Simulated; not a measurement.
# Counting the atoms in a cell of HCl

HCl in the tetragonal space group I4/mmm, with a = 5.053 Å and c = 3.072 Å. Cell and atoms were relaxed with PBE with D4 dispersion.

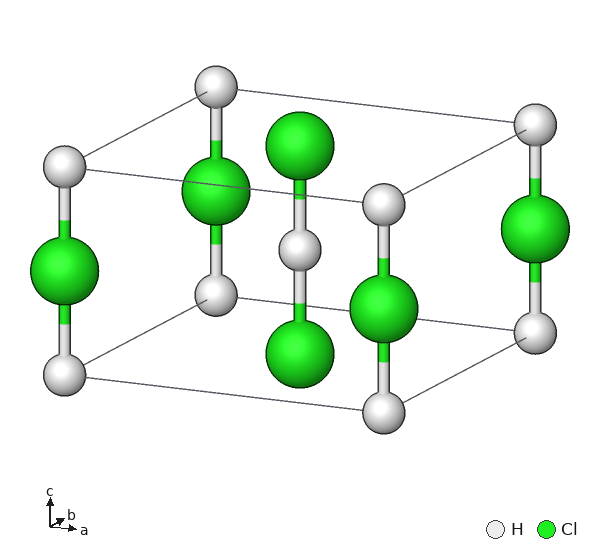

The picture shows more atoms than one cell owns: a corner is shared by eight cells, an edge by four and a face by two. That gives:

| element | place | drawn | share of each | atoms |
| --- | --- | --- | --- | --- |
| H | at a corner | 8 | 1/8 | 1 |
| H | inside | 1 | 1 | 1 |
| Cl | on an edge | 4 | 1/4 | 1 |
| Cl | on a face | 2 | 1/2 | 1 |

So the cell holds 2 H and 2 Cl, which is two formula units of HCl.

Its volume is 78.46 Å³ and the atoms in it weigh 72.92 u, so the density is 72.92 × 1.6605 / 78.46 = 1.54 g/cm³.

Measured cost: 5.7 s on 4 threads of Arm Neoverse V2, shared host (cell relaxation, PBE+D4, HCl, 2 atoms, k-mesh 8×8×8, cutoff 420 eV).
